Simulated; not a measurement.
**Molecular dynamics of C3H7ClGeO (part 1 of 2)**

- system: C3H7ClGeO
- method: RKS revPBE-d3bjatm/def2-SVP

The geometry comes from this level: PBE0-D4/def2-TZVP. Figures and captions count atoms from 1; the log counts them from 0 in places.

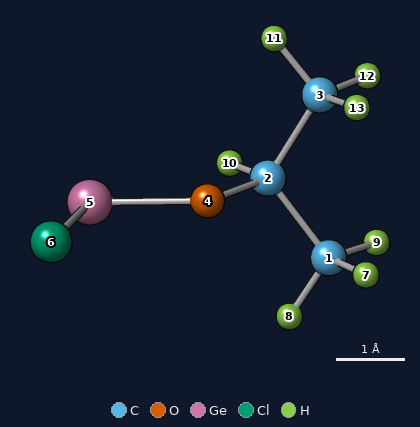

*The input geometry (ball-and-stick view, seen at a tilt; atoms are numbered from 1 in the order of the input). Sticks mark near contacts.*

**Input file**
```yaml
crystal:
  periodic: [false, false, false]
  atoms:
    - {symbol: C, position_ang: [-1.204338, -0.859560, -0.319383]}
    - {symbol: C, position_ang: [0.169390, -0.232698, -0.204895]}
    - {symbol: C, position_ang: [0.872435, -0.607616, 1.082867]}
    - {symbol: O, position_ang: [0.027147, 1.183506, -0.248686]}
    - {symbol: Ge, position_ang: [0.788357, 2.118357, -1.552262]}
    - {symbol: Cl, position_ang: [0.097276, 4.081533, -0.880237]}
    - {symbol: H, position_ang: [-1.840090, -0.516957, 0.500332]}
    - {symbol: H, position_ang: [-1.681078, -0.579384, -1.260854]}
    - {symbol: H, position_ang: [-1.136541, -1.949127, -0.277053]}
    - {symbol: H, position_ang: [0.784599, -0.573603, -1.054791]}
    - {symbol: H, position_ang: [1.862243, -0.149358, 1.131829]}
    - {symbol: H, position_ang: [0.989085, -1.691273, 1.157957]}
    - {symbol: H, position_ang: [0.291917, -0.258520, 1.939974]}
basis:
  gaussian: {orbitals: def2-SVP}
hamiltonian: {xc: {name: revPBE}, dispersion: d3bjatm}
md: {timestep: 1 fs, n_steps: 20, ensemble: nve, temperature: 1500, initial_velocities: maxwell_boltzmann, seed: 852}
```

Launch command:
```bash
dft run in.yaml --threads 4 --pin off --events-out ev --progress --plain --max-ram 11315MiB
```

**Output**
```
Functional definition: revPBE
  name "revPBE"
  cite "Zhang & Yang, Phys. Rev. Lett. 80, 890 (1998) doi:10.1103/PhysRevLett.80.890"
  cite "Perdew, Burke & Ernzerhof, Phys. Rev. Lett. 77, 3865 (1996) doi:10.1103/PhysRevLett.77.3865"
  parameter kappa = 1.245
  parameter beta = 0.06672455060314922
  exchange = pbe_x(kappa = kappa, mu = beta*pi^2/3)
  correlation = pbe_c(beta = beta)
1569 factors; their error is unknown
mean field evaluation 1: about -74278.8972 eV, gradient 7.4e1 eV
mean field evaluation 2: about -74183.6423 eV, gradient 2.0e2 eV
mean field evaluation 4: about -74291.4858 eV, gradient 1.4e1 eV
mean field evaluation 8: about -74291.8879 eV, gradient 2.7e-1 eV
mean field evaluation 16: about -74291.7903 eV, gradient 2.0e-3 eV
mean field -74291.79031214 eV, -2730.1729371870 hartree, gradient 1.5e-5 eV, S^2 0.000000; 0 other end points of the search recorded, 0 dependent functions left out
the calculation of the forces begins
reference -74291.79035736 eV, -2730.1729388489 hartree; 41, 41 occupied and 100, 100 virtual orbitals, 1569 factors
md step     0: t =     0.00 fs  T =  1500.0 K  F+E_penalty+E_count = -74292.55592570 eV  E_kin = 2.132790 eV  conserved = -74290.42313571 eV  (30 SCF iters)
these checks for a lower state are left out or cut short: starts, cluster_reference, orbital_swaps, neighbouring_geometries, increment
1569 factors; their error is unknown
mean field -74291.72321555 eV, -2730.1704714328 hartree, gradient 8.5e-6 eV, S^2 0.000000; 0 other end points of the search recorded, 0 dependent functions left out
[... from here on the field's lines of each further geometry are left out, up to the last ...]
md step     1: t =     1.00 fs  T =  1457.2 K  F+E_penalty+E_count = -74292.48720943 eV  E_kin = 2.071955 eV  conserved = -74290.41525439 eV  (32 SCF iters, 3 dispersion substeps)
md step     2: t =     2.00 fs  T =  1267.1 K  F+E_penalty+E_count = -74292.20217666 eV  E_kin = 1.801668 eV  conserved = -74290.40050826 eV  (32 SCF iters, 3 dispersion substeps)
md step     3: t =     3.00 fs  T =  1073.3 K  F+E_penalty+E_count = -74291.91707268 eV  E_kin = 1.526094 eV  conserved = -74290.39097869 eV  (32 SCF iters, 3 dispersion substeps)
md step     4: t =     4.00 fs  T =   979.8 K  F+E_penalty+E_count = -74291.78255380 eV  E_kin = 1.393148 eV  conserved = -74290.38940564 eV  (33 SCF iters, 3 dispersion substeps)
md step     5: t =     5.00 fs  T =  1003.5 K  F+E_penalty+E_count = -74291.82347808 eV  E_kin = 1.426895 eV  conserved = -74290.39658335 eV  (33 SCF iters, 3 dispersion substeps)
md step     6: t =     6.00 fs  T =  1066.7 K  F+E_penalty+E_count = -74291.92720913 eV  E_kin = 1.516706 eV  conserved = -74290.41050264 eV  (33 SCF iters, 3 dispersion substeps)
md step     7: t =     7.00 fs  T =  1036.7 K  F+E_penalty+E_count = -74291.89256987 eV  E_kin = 1.474011 eV  conserved = -74290.41855871 eV  (33 SCF iters, 3 dispersion substeps)
md step     8: t =     8.00 fs  T =   868.0 K  F+E_penalty+E_count = -74291.63578865 eV  E_kin = 1.234117 eV  conserved = -74290.40167206 eV  (32 SCF iters, 3 dispersion substeps)
md step     9: t =     9.00 fs  T =   733.0 K  F+E_penalty+E_count = -74291.42268533 eV  E_kin = 1.042294 eV  conserved = -74290.38039117 eV  (32 SCF iters, 3 dispersion substeps)
md step    10: t =    10.00 fs  T =   802.7 K  F+E_penalty+E_count = -74291.53834124 eV  E_kin = 1.141296 eV  conserved = -74290.39704523 eV  (32 SCF iters, 3 dispersion substeps)
md step    11: t =    11.00 fs  T =   945.1 K  F+E_penalty+E_count = -74291.76229993 eV  E_kin = 1.343805 eV  conserved = -74290.41849521 eV  (32 SCF iters, 3 dispersion substeps)
md step    12: t =    12.00 fs  T =   954.3 K  F+E_penalty+E_count = -74291.77268176 eV  E_kin = 1.356876 eV  conserved = -74290.41580530 eV  (32 SCF iters, 3 dispersion substeps)
md step    13: t =    13.00 fs  T =   823.7 K  F+E_penalty+E_count = -74291.57428756 eV  E_kin = 1.171210 eV  conserved = -74290.40307803 eV  (32 SCF iters, 3 dispersion substeps)
md step    14: t =    14.00 fs  T =   672.1 K  F+E_penalty+E_count = -74291.34838881 eV  E_kin = 0.955646 eV  conserved = -74290.39274267 eV  (33 SCF iters, 3 dispersion substeps)
md step    15: t =    15.00 fs  T =   609.0 K  F+E_penalty+E_count = -74291.25506431 eV  E_kin = 0.865979 eV  conserved = -74290.38908481 eV  (32 SCF iters, 3 dispersion substeps)
md step    16: t =    16.00 fs  T =   672.4 K  F+E_penalty+E_count = -74291.35035049 eV  E_kin = 0.956052 eV  conserved = -74290.39429871 eV  (32 SCF iters, 3 dispersion substeps)
md step    17: t =    17.00 fs  T =   803.7 K  F+E_penalty+E_count = -74291.55054875 eV  E_kin = 1.142719 eV  conserved = -74290.40782946 eV  (32 SCF iters, 3 dispersion substeps)
md step    18: t =    18.00 fs  T =   868.2 K  F+E_penalty+E_count = -74291.65415054 eV  E_kin = 1.234482 eV  conserved = -74290.41966886 eV  (32 SCF iters, 3 dispersion substeps)
md step    19: t =    19.00 fs  T =   774.4 K  F+E_penalty+E_count = -74291.51121525 eV  E_kin = 1.101087 eV  conserved = -74290.41012868 eV  (32 SCF iters, 3 dispersion substeps)
the calculation of the forces begins
reference -74290.51358271 eV, -2730.1260182460 hartree; 41, 41 occupied and 100, 100 virtual orbitals, 1569 factors
1569 factors; their error is unknown
mean field evaluation 192: about -74290.6114 eV, gradient 2.4e-1 eV
mean field -74290.51353686 eV, -2730.1260165609 hartree, gradient 1.8e-5 eV, S^2 0.000000; 1 other end points of the search recorded, 0 dependent functions left out
the calculation of the forces begins
reference -74290.51358271 eV, -2730.1260182460 hartree; 41, 41 occupied and 100, 100 virtual orbitals, 1569 factors
md step    20: t =    20.00 fs  T =   631.7 K  F+E_penalty+E_count = -74291.28487808 eV  E_kin = 0.898131 eV  conserved = -74290.38674755 eV  (32 SCF iters, 3 dispersion substeps)
```

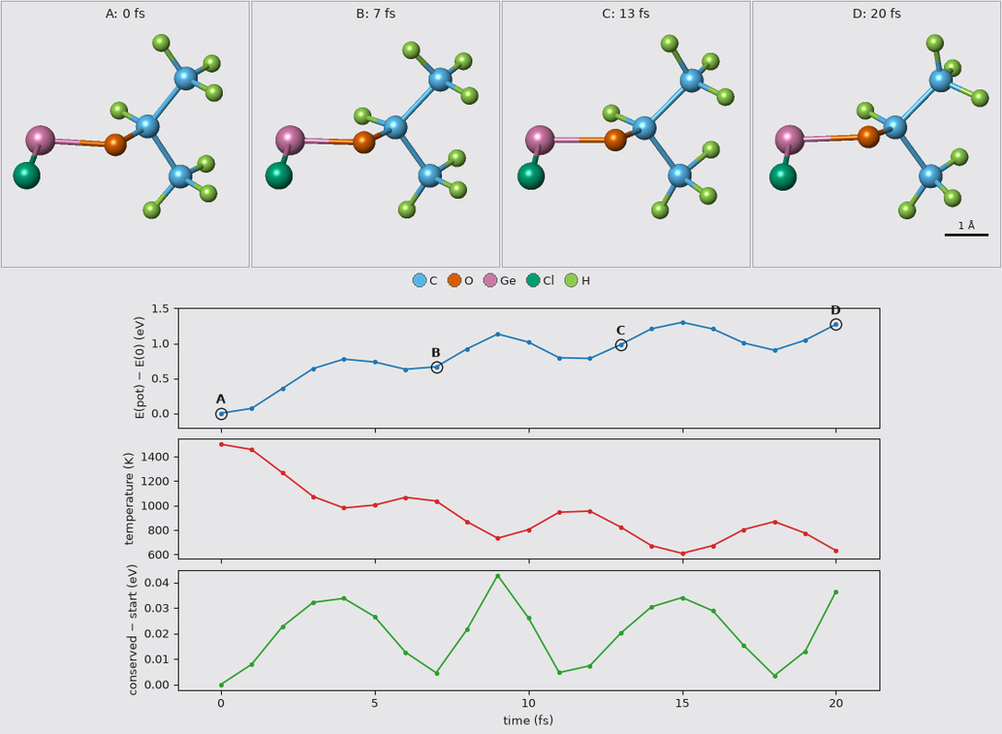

*Frames of the molecular dynamics (ball-and-stick, seen at a tilt) above the curves, on which the letters mark them.*

The trajectory kept here has 21 frames over 20 fs. The temperature starts at 1500 K, ranges from 609 to 1500 K and averages 778 K over the second half. The potential energy ends 1.271 eV above its first value. The conserved quantity stays within 0.043 eV. After an unweighted best fit of the last frame on the first, the root-mean-square displacement is 0.31 Å, and H13 has moved furthest (0.50 Å).

```
Total energy: -74291.28492394 eV, -2730.1543645132 hartree
Atom 0 at    -1.201786    -0.777669    -0.312702 Å, force     1.065632     2.915856    -2.836007 eV/Å
Atom 1 at     0.168540    -0.040417    -0.197741 Å, force    -0.223713    -0.334730     2.906030 eV/Å
Atom 2 at     0.783157    -0.764714     1.032299 Å, force    -2.341340    -0.822455    -0.936010 eV/Å
Atom 3 at     0.167469     1.412954     0.035785 Å, force     0.111190    -1.735439    -2.067070 eV/Å
Atom 4 at     0.814955     2.124395    -1.608625 Å, force    -0.137244    -1.042623     0.969438 eV/Å
Atom 5 at     0.021860     3.940272    -0.879050 Å, force    -0.451375     2.263944     0.032210 eV/Å
Atom 6 at    -1.891793    -0.361851     0.336975 Å, force    -1.679501     1.229708     2.156190 eV/Å
Atom 7 at    -1.725337    -0.715520    -1.283342 Å, force     0.331566    -0.092953    -0.428522 eV/Å
Atom 8 at    -1.024549    -1.746787    -0.029395 Å, force     0.258789    -3.183199     0.529897 eV/Å
Atom 9 at     0.815900    -0.308613    -1.016731 Å, force     0.554115    -0.129247    -1.288494 eV/Å
Atom 10 at     1.641312    -0.451671     1.508317 Å, force     2.736663     1.628648     0.830145 eV/Å
Atom 11 at     0.969329    -1.791978     0.732047 Å, force     0.196174    -0.823807    -0.203500 eV/Å
Atom 12 at     0.037415    -0.845714     1.831484 Å, force    -0.420956     0.126298     0.335694 eV/Å
Dipole moment:     0.149671    -0.450787    -0.272987 e Å
```

**Trajectory as extended XYZ (Å, eV, eV/Å), 16 of the 21 frames kept, from step=0 to step=20**
```
13
Properties=species:S:1:pos:R:3:forces:R:3 step=0 time_fs=0.0 energy=-74292.55593 temperature=1500.0
C    -1.2043   -0.8596   -0.3194    0.0435  -0.0155  -0.0302
C     0.1694   -0.2327   -0.2049   -0.0598  -0.1215   0.1105
C     0.8724   -0.6076    1.0829    0.0145  -0.0186  -0.0496
O     0.0271    1.1835   -0.2487   -0.4414   0.0814   0.6432
Ge    0.7884    2.1184   -1.5523    0.5910   0.0919  -0.8961
Cl    0.0973    4.0815   -0.8802   -0.1755   0.5447   0.1625
H    -1.8401   -0.5170    0.5003   -0.3309   0.1673   0.4020
H    -1.6811   -0.5794   -1.2609   -0.2452   0.1442  -0.4729
H    -1.1365   -1.9491   -0.2771    0.0124  -0.5457   0.0199
H     0.7846   -0.5736   -1.0548    0.3029  -0.1977  -0.4132
H     1.8622   -0.1494    1.1318    0.4988   0.2348   0.0294
H     0.9891   -1.6913    1.1580    0.0673  -0.5388   0.0567
H     0.2919   -0.2585    1.9400   -0.2776   0.1736   0.4378
13
Properties=species:S:1:pos:R:3:forces:R:3 step=1 time_fs=1.0 energy=-74292.48721 temperature=1457.2
C    -1.1980   -0.8491   -0.3209   -0.6721  -1.2649   1.1178
C     0.1678   -0.2181   -0.2051    0.3375  -0.3938  -0.5991
C     0.8594   -0.6281    1.0828    1.2888   0.6307   0.0669
O     0.0374    1.2056   -0.2398   -0.5525  -0.3595   0.9397
Ge    0.7887    2.1189   -1.5536    0.6979   0.1187  -1.0764
Cl    0.0944    4.0705   -0.8807   -0.2008   0.6930   0.1777
H    -1.8455   -0.4980    0.5486    0.3642  -0.2777  -0.7967
H    -1.6806   -0.6303   -1.2730   -0.3478   0.3302  -0.4612
H    -1.1177   -1.9913   -0.2625   -0.0475   1.0368   0.0402
H     0.7835   -0.5443   -1.0974   -0.0726  -0.0504   0.3413
H     1.8768   -0.1081    1.1115   -0.7953  -0.5848   0.1763
H     0.9963   -1.7271    1.1585    0.0225   0.1057  -0.0536
H     0.2685   -0.2737    1.9466   -0.0223   0.0161   0.1271
13
Properties=species:S:1:pos:R:3:forces:R:3 step=3 time_fs=3.0 energy=-74291.91707 temperature=1073.3
C    -1.1875   -0.8318   -0.3210   -1.6175  -2.2561   1.4978
C     0.1658   -0.1901   -0.2074    0.7272  -0.7212  -1.3867
C     0.8371   -0.6670    1.0829    2.2700   1.5440   0.1643
O     0.0568    1.2488   -0.2201   -0.7182  -1.1879   1.4069
Ge    0.7897    2.1200   -1.5568    0.8752   0.1321  -1.3914
Cl    0.0885    4.0491   -0.8815   -0.2539   1.0011   0.2038
H    -1.8421   -0.4706    0.6147    0.8616  -0.6594  -1.9741
H    -1.6890   -0.7218   -1.3076   -0.1265   0.5206   0.2794
H    -1.0816   -2.0369   -0.2321   -0.1079   2.3642   0.0421
H     0.7767   -0.4864   -1.1671   -0.4522   0.0353   1.3097
H     1.8759   -0.0482    1.0777   -1.7877  -1.5311   0.5101
H     1.0107   -1.7902    1.1571   -0.1070   1.0330  -0.2204
H     0.2236   -0.3050    1.9605    0.4369  -0.2747  -0.4415
13
Properties=species:S:1:pos:R:3:forces:R:3 step=4 time_fs=4.0 energy=-74291.78255 temperature=979.8
C    -1.1840   -0.8257   -0.3192   -1.7826  -2.2719   1.0731
C     0.1656   -0.1769   -0.2101    0.6784  -0.8058  -1.3937
C     0.8285   -0.6848    1.0832    2.2289   1.9068   0.0475
O     0.0659    1.2695   -0.2091   -0.7609  -1.5343   1.5484
Ge    0.7904    2.1205   -1.5587    0.9330   0.1126  -1.5013
Cl    0.0854    4.0387   -0.8818   -0.2814   1.1593   0.2140
H    -1.8286   -0.4658    0.6213    0.7533  -0.6394  -2.0074
H    -1.6958   -0.7604   -1.3231    0.0533   0.6152   0.7088
H    -1.0651   -2.0277   -0.2164   -0.1068   2.3353   0.0484
H     0.7674   -0.4570   -1.1849   -0.4271  -0.0165   1.4333
H     1.8510   -0.0385    1.0673   -1.6721  -1.6507   0.6501
H     1.0167   -1.8087    1.1536   -0.1438   1.1334  -0.2680
H     0.2064   -0.3240    1.9623    0.5278  -0.3441  -0.5531
```

The run behind this (13 atoms in its input) took 26 s on 4 threads of AMD EPYC 9R14. The host was shared with other jobs. The program was a development build.
